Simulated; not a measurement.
## Geometry relaxation of K₃Se (part 1 of 2)

System: K₃Se (R-3m, 4 atoms in the cell).
Method: DFT PBE, scalar-relativistic, plane waves, PAW, no spin polarisation.

The structure was made by a generator, so it may or may not be a known phase.

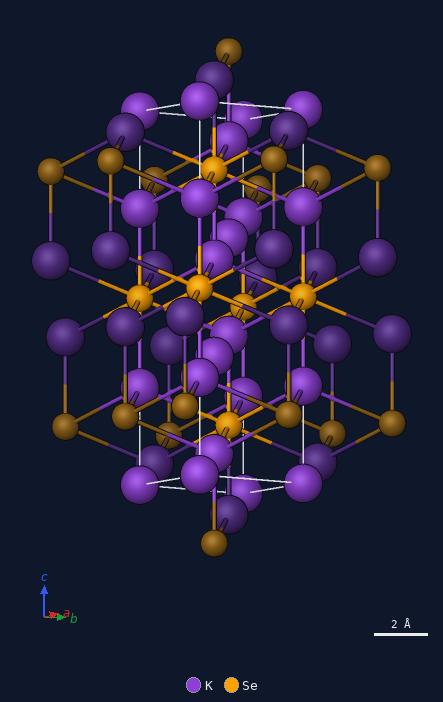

Figure 1. The input geometry (ball-and-stick view of the cell 3 times as large as that of the calculation, set on its symmetry axes, seen at an oblique angle; neighbours outside the cell are drawn fainter). An atom can appear more than once, as a periodic image.

Input
```yaml
crystal:
  lattice:
    - [3.1244797724, 1.8039192377, 4.718708762]
    - [-3.1244797724, 1.8039192377, 4.718708762]
    - [0.0, -3.6078384753, 4.718708762]
  atoms:
    - { symbol: K, position: [0.2603784557, 0.2603784557, 0.2603784557] }
    - { symbol: K, position: [0.7396215443, 0.7396215443, 0.7396215443] }
    - { symbol: K, position: [0.0, 0.0, 0.0] }
    - { symbol: Se, position: [0.5, 0.5, 0.5] }
basis:
  ecutwfc: 420
kpoints:
  mp_grid: { grid: [12, 12, 12] }
hamiltonian:
  xc: pbe
scf:
  occupations: { method: gaussian, width: 0.1 }
output:
  forces: true
  stress: true
  eigenvalues: true
  write_density: true
  write_potential: true
  elf: true
  volumetric_format: npy
relax:
  adjacent_minimum: "off"
  f_tol: 0.01
  max_steps: 80
  cell: { stress_tol: 0.05 }
```

Launched with:
```bash
dft run input.yaml --threads 1 --pin off --max-ram 2560MiB --backend cpu --events-out ev --progress --plain --runs-dir out
```

Output
```
Engine: dft, x86_64-unknown-linux-gnu
Pseudopotentials: kind: paw
Pseudopotential: K, paw, valence charge 9, recommended cutoff 420 eV (normal), K.paw
Pseudopotential: Se, paw, valence charge 16, recommended cutoff 420 eV (normal), Se.paw
Functional definition: PBE
  parameter kappa = 0.804
  parameter beta = 0.06672455060314922
  exchange = pbe_x(kappa = kappa, mu = beta*pi^2/3)
  correlation = pbe_c(beta = beta)
Crystal: 4 atoms, lattice volume = 159.577 Å³
Basis set: ecut = 420 eV, 3129 PW (Γ), exchange–correlation on 80×80×80 points (8 copies of the dense FFT grid, shifted against one another)
Bands: 26, of which v1, the nominal top of the filled ones, is band 22 counted from 1 (21 counted from 0)
Symmetry: 12 space group operations
Space group: R-3m (ITA 166), of the structure as read, at distance tolerance 5.4e-5 Å
k-points: 189 of 1728
Non-local potential: K, projectors of the file, l = 0: 3, l = 1: 2, l = 2: 2
Non-local potential: Se, projectors of the file, l = 0: 2, l = 1: 2, l = 2: 3, l = 3: 1
PAW form: soft (Blöchl's): semilocal exchange-correlation on the pseudo side does not see the compensation charge
PAW one-centre angular grid: K, 110 points (default); XC on 64 Gauss nodes
PAW one-centre angular grid: Se, 590 points (default); XC on 64 Gauss nodes
Initial density: superposition of atomic densities (neutral atoms: chi_scale 0, normalization atom), corrected by the library's trained network
Initial wavefunctions: pseudopotential atomic-orbital guess
Functional: x = pbe(κ = 0.804, μ = 0.2195149727645171), c = pbe(β = 0.06672455060314922)
SCF iter   1: F=—  HF=-10084.395682 eV  |F-HF|=—  |Δ(HF+E_count)|=         —  Δρ=2.15e-3  dr2=2.86e-2  ethr=1.77e-3  ⟨swp⟩=6.0  Hψ=21320  notcnv=0
preconditioner: auto → Kerker (q_TF=auto, 2.193 Å⁻¹)  [metal: Δε(μ)=0.016 eV  Ē_g=3.941 eV  σ=0.100 eV  W_gap=0.09  n_scr=26 (ndim 8)  ℏωp=7.8 eV  f_vac=0.000  D(μ)=2.35/eV (n_scr^D=14)]
SCF iter   2: F=—  HF=-10084.389053 eV  |F-HF|=—  |Δ(HF+E_count)|=   6.63e-3  Δρ=1.34e-3  dr2=1.14e-2  ethr=6.66e-5  ⟨swp⟩=1.0  Hψ=6427  notcnv=0
SCF iter   3: F=—  HF=-10084.386684 eV  |F-HF|=—  |Δ(HF+E_count)|=   2.37e-3  Δρ=5.41e-4  dr2=8.92e-4  ethr=2.64e-5  ⟨swp⟩=2.0  Hψ=5579  notcnv=0
SCF iter   4: F=—  HF=-10084.386600 eV  |F-HF|=—  |Δ(HF+E_count)|=   8.38e-5  Δρ=2.71e-4  dr2=1.96e-4  ethr=2.08e-6  ⟨swp⟩=2.0  Hψ=8969  notcnv=0
SCF iter   5: F=—  HF=-10084.386606 eV  |F-HF|=—  |Δ(HF+E_count)|=   5.77e-6  Δρ=1.13e-4  dr2=2.45e-5  ethr=4.56e-7  ⟨swp⟩=2.0  Hψ=8998  notcnv=0
SCF iter   6: F=—  HF=-10084.386610 eV  |F-HF|=—  |Δ(HF+E_count)|=   4.03e-6  Δρ=4.19e-5  dr2=4.68e-6  ethr=5.71e-8  ⟨swp⟩=2.0  Hψ=7487  notcnv=0
SCF iter   7: F=—  HF=-10084.386611 eV  |F-HF|=—  |Δ(HF+E_count)|=   1.37e-6  Δρ=1.48e-5  dr2=7.87e-7  ethr=1.09e-8  ⟨swp⟩=2.0  Hψ=5787  notcnv=0
SCF iter   8: F=-10084.386611 eV  HF=-10084.386611 eV  |F-HF|=3.50e-8  |Δ(HF+E_count)|=   1.00e-8  Δρ=3.50e-6  dr2=6.85e-8  ethr=2.33e-10  ⟨swp⟩=6.5  Hψ=28676  notcnv=0
SCF 1 converged in 8 iterations: F = -10084.386611 eV  dr2 = 6.85e-8
  greatest PAW one-centre occupation: 1.000 electrons in one spin orbital (limit 2), on the Se atom at site 3 (counted from 0), in its partial waves of l = 2
relax step   1: F+E_penalty+E_count = -10084.38661093 eV  Δ(F+E_penalty+E_count) = +0.000e0 eV  max|allowed force component| = 1.912e-2 eV/Å  Δτ_max = 0.0000 Å  P = +0.265 GPa  Ω = 159.577 Å³  (8 SCF iters, dr2 threshold 1.00e-7 eV, accepted)
Crystal: 4 atoms, lattice volume = 160.733 Å³
Initial density: handed on by an earlier stage of this run
Initial wavefunctions: those handed on with the density
iter 1 solved again at ethr=1.20e-6 eV; its pass at ethr=3.10e-3 eV (dr2=5.18e-4 eV) is discarded
SCF iter   1: F=—  HF=-10084.388503 eV  |F-HF|=—  |Δ(HF+E_count)|=         —  Δρ=3.67e-4  dr2=5.46e-4  ethr=1.20e-6  ⟨swp⟩=2.1  Hψ=23520  notcnv=0
preconditioner: auto → Kerker (q_TF=auto, 2.190 Å⁻¹)  [metal: Δε(μ)=0.004 eV  Ē_g=4.014 eV  σ=0.100 eV  W_gap=0.02  n_scr=26 (ndim 8)  ℏωp=7.7 eV  f_vac=0.000  D(μ)=2.40/eV (n_scr^D=14)]
SCF iter   2: F=—  HF=-10084.388388 eV  |F-HF|=—  |Δ(HF+E_count)|=   1.15e-4  Δρ=1.34e-4  dr2=9.75e-5  ethr=1.20e-6  ⟨swp⟩=2.0  Hψ=5603  notcnv=0
SCF iter   3: F=—  HF=-10084.388360 eV  |F-HF|=—  |Δ(HF+E_count)|=   2.79e-5  Δρ=5.07e-5  dr2=1.03e-5  ethr=2.27e-7  ⟨swp⟩=2.0  Hψ=8953  notcnv=0
SCF iter   4: F=—  HF=-10084.388357 eV  |F-HF|=—  |Δ(HF+E_count)|=   2.96e-6  Δρ=3.11e-5  dr2=2.00e-6  ethr=2.40e-8  ⟨swp⟩=2.0  Hψ=5785  notcnv=0
SCF iter   5: F=-10084.388357 eV  HF=-10084.388357 eV  |F-HF|=1.47e-8  |Δ(HF+E_count)|=   4.32e-7  Δρ=8.09e-6  dr2=1.86e-7  ethr=6.46e-10  ⟨swp⟩=6.3  Hψ=30690  notcnv=0
SCF 2 converged in 5 iterations: F = -10084.388357 eV  dr2 = 1.86e-7
relax step   2: F+E_penalty+E_count = -10084.38835667 eV  Δ(F+E_penalty+E_count) = -1.746e-3 eV  max|allowed force component| = 1.198e-2 eV/Å  Δτ_max = 0.0033 Å  P = +0.177 GPa  Ω = 160.733 Å³  energy of the carried Pulay correction = -1.567e-5 eV  (5 SCF iters, dr2 threshold 2.78e-7 eV, accepted)
Crystal: 4 atoms, lattice volume = 163.128 Å³
Basis set: ecut = 420 eV, 3165 PW (Γ), exchange–correlation on 80×80×80 points (8 copies of the dense FFT grid, shifted against one another)
iter 1 solved again at ethr=5.36e-6 eV; its pass at ethr=3.10e-3 eV (dr2=2.31e-3 eV) is discarded
SCF iter   1: F=—  HF=-10084.390446 eV  |F-HF|=—  |Δ(HF+E_count)|=         —  Δρ=7.55e-4  dr2=2.41e-3  ethr=5.36e-6  ⟨swp⟩=2.5  Hψ=24915  notcnv=0
preconditioner: auto → Kerker (q_TF=auto, 2.185 Å⁻¹)  [metal: Δε(μ)=0.001 eV  Ē_g=3.987 eV  σ=0.100 eV  W_gap=0.00  n_scr=26 (ndim 8)  ℏωp=7.7 eV  f_vac=0.000  D(μ)=2.42/eV (n_scr^D=14)]
SCF iter   2: F=—  HF=-10084.389950 eV  |F-HF|=—  |Δ(HF+E_count)|=   4.96e-4  Δρ=2.71e-4  dr2=4.28e-4  ethr=5.36e-6  ⟨swp⟩=2.0  Hψ=5601  notcnv=0
SCF iter   3: F=—  HF=-10084.389821 eV  |F-HF|=—  |Δ(HF+E_count)|=   1.29e-4  Δρ=1.07e-4  dr2=5.04e-5  ethr=9.96e-7  ⟨swp⟩=2.0  Hψ=8951  notcnv=0
SCF iter   4: F=—  HF=-10084.389809 eV  |F-HF|=—  |Δ(HF+E_count)|=   1.17e-5  Δρ=6.94e-5  dr2=1.08e-5  ethr=1.17e-7  ⟨swp⟩=2.0  Hψ=8999  notcnv=0
SCF iter   5: F=—  HF=-10084.389807 eV  |F-HF|=—  |Δ(HF+E_count)|=   2.30e-6  Δρ=1.87e-5  dr2=1.02e-6  ethr=2.50e-8  ⟨swp⟩=2.0  Hψ=5566  notcnv=0
SCF iter   6: F=-10084.389807 eV  HF=-10084.389807 eV  |F-HF|=2.80e-8  |Δ(HF+E_count)|=   6.16e-9  Δρ=5.35e-6  dr2=6.87e-8  ethr=2.97e-10  ⟨swp⟩=6.2  Hψ=32217  notcnv=0
SCF 3 converged in 6 iterations: F = -10084.389807 eV  dr2 = 6.87e-8
relax step   3: F+E_penalty+E_count = -10084.38980692 eV  Δ(F+E_penalty+E_count) = -1.450e-3 eV  max|allowed force component| = 1.556e-3 eV/Å  Δτ_max = 0.0052 Å  P = +0.005 GPa  Ω = 163.128 Å³  energy of the carried Pulay correction = -4.776e-5 eV  (6 SCF iters, dr2 threshold 1.28e-7 eV, accepted)
Basis set: ecut = 420 eV, 3165 PW (Γ), exchange–correlation on 90×90×90 points (8 copies of the dense FFT grid, shifted against one another)
Initial wavefunctions: pseudopotential atomic-orbital guess (no wavefunctions were taken with the density)
iter 1 solved again at ethr=1.20e-7 eV; its pass at ethr=3.10e-3 eV (dr2=5.18e-5 eV) is discarded
SCF iter   1: F=—  HF=-10084.387608 eV  |F-HF|=—  |Δ(HF+E_count)|=         —  Δρ=2.07e-4  dr2=1.91e-6  ethr=1.20e-7  ⟨swp⟩=3.9  Hψ=35494  notcnv=0
preconditioner: auto → Kerker (q_TF=auto, 2.185 Å⁻¹)  [metal: Δε(μ)=0.004 eV  Ē_g=3.964 eV  σ=0.100 eV  W_gap=0.02  n_scr=26 (ndim 8)  ℏωp=7.7 eV  f_vac=0.000  D(μ)=2.41/eV (n_scr^D=14)]
SCF iter   2: F=—  HF=-10084.389308 eV  |F-HF|=—  |Δ(HF+E_count)|=   1.70e-3  Δρ=1.05e-4  dr2=4.48e-7  ethr=4.45e-9  ⟨swp⟩=2.1  Hψ=7430  notcnv=0
SCF iter   3: F=—  HF=-10084.389835 eV  |F-HF|=—  |Δ(HF+E_count)|=   5.26e-4  Δρ=1.94e-5  dr2=3.59e-8  ethr=1.04e-9  ⟨swp⟩=2.3  Hψ=7928  notcnv=0
SCF iter   4: F=—  HF=-10084.389853 eV  |F-HF|=—  |Δ(HF+E_count)|=   1.83e-5  Δρ=1.77e-6  dr2=1.06e-8  ethr=8.34e-11  ⟨swp⟩=2.0  Hψ=9048  notcnv=0
SCF iter   5: F=—  HF=-10084.389853 eV  |F-HF|=—  |Δ(HF+E_count)|=   4.35e-8  Δρ=1.02e-6  dr2=4.69e-9  ethr=2.46e-11  ⟨swp⟩=2.0  Hψ=8994  notcnv=0
SCF iter   6: F=—  HF=-10084.389853 eV  |F-HF|=—  |Δ(HF+E_count)|=   8.99e-9  Δρ=2.74e-7  dr2=2.55e-10  ethr=1.09e-11  ⟨swp⟩=2.1  Hψ=6658  notcnv=0
SCF iter   7: F=-10084.389853 eV  HF=-10084.389853 eV  |F-HF|=5.46e-12  |Δ(HF+E_count)|=  2.16e-10  Δρ=1.05e-7  dr2=3.70e-11  ethr=1.00e-12  ⟨swp⟩=4.0  Hψ=21899  notcnv=0
SCF 4 converged in 7 iterations: F = -10084.389853 eV  dr2 = 3.70e-11
relax step   4: F+E_penalty+E_count = -10084.38985293 eV  Δ(F+E_penalty+E_count) = -4.602e-5 eV  max|allowed force component| = 1.560e-3 eV/Å  Δτ_max = 0.0000 Å  P = +0.005 GPa  Ω = 163.128 Å³  stress off target by 1.02e-2 GPa  SCF on the basis re-selected at this cell (its energy is not comparable with the rows above)  (7 SCF iters)
```

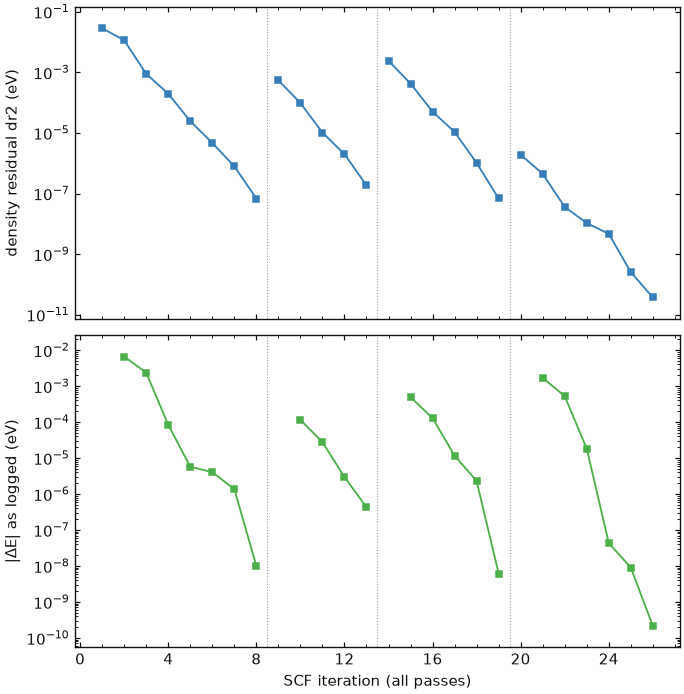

Figure 2. Convergence of the self-consistent field: density residual dr2 and size of the energy change against the SCF iteration. The dotted lines part the SCF passes of the relaxation: geometry steps, rejected trials and re-solves on a re-selected basis. The passes take 8, 5, 6 and 7 iterations.

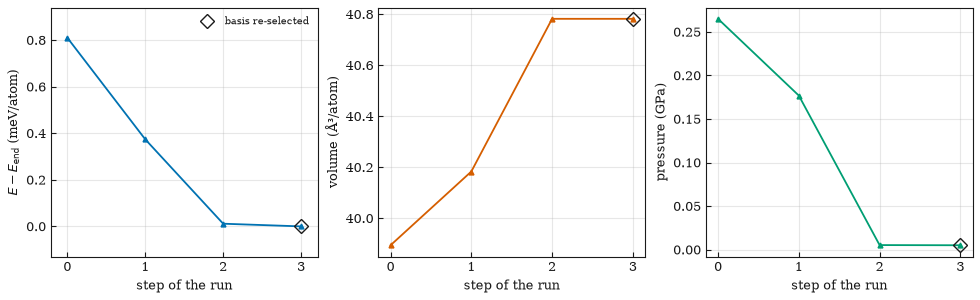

Figure 3. Progress of the relaxation, step by step (the first geometry is step 0 here and step 1 in the log).

Timing: the PBE cell relaxation behind this (4 atoms in its input) needed 3 min of wall time on one thread of Intel Xeon Platinum 8259CL (Skylake/Cascade Lake), with a peak memory of 0.9 GiB. The host was shared with other jobs. The program was a development build.
